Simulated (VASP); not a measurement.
# GaN: electron bands

GaN (space group P6₃mc, No. 186); a = 3.180 Å and c = 5.166 Å. The bands below were computed with PBE in VASP (a plane-wave cutoff of 450 eV and 6 × 6 × 4 k-points). Dots are the computed points. Zero is the top of the valence band.

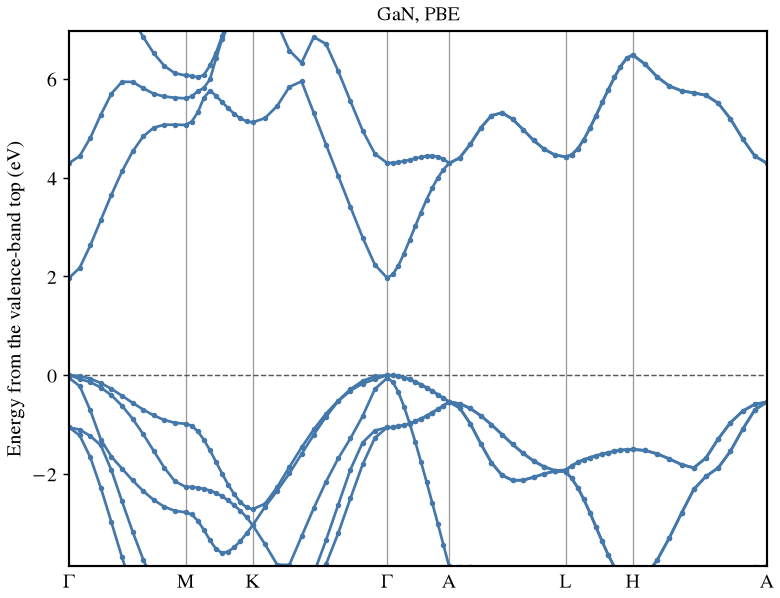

Both band edges lie at Γ on this path. The smallest gap on the path, 1.97 eV, is a vertical one to within 0.01 eV. PBE as a rule gives too small a gap, so the measured one is probably larger.

| point | highest filled (eV) | lowest empty (eV) | difference (eV) |
| --- | --- | --- | --- |
| Γ | 0.00 | 1.97 | 1.97 |
| M | −0.99 | 5.07 | 6.06 |
| K | −2.72 | 5.12 | 7.84 |
| A | −0.54 | 4.29 | 4.84 |
| L | −1.93 | 4.42 | 6.35 |
| H | −1.51 | 6.49 | 7.99 |

Run time: 12 s on 8 MPI ranks of Intel Xeon Platinum 8124M at 3.00GHz (Skylake/Cascade Lake), shared host (VASP, SCF and bands, PBE, GaN, 4 atoms, k-mesh 6×6×4, cutoff 450 eV).
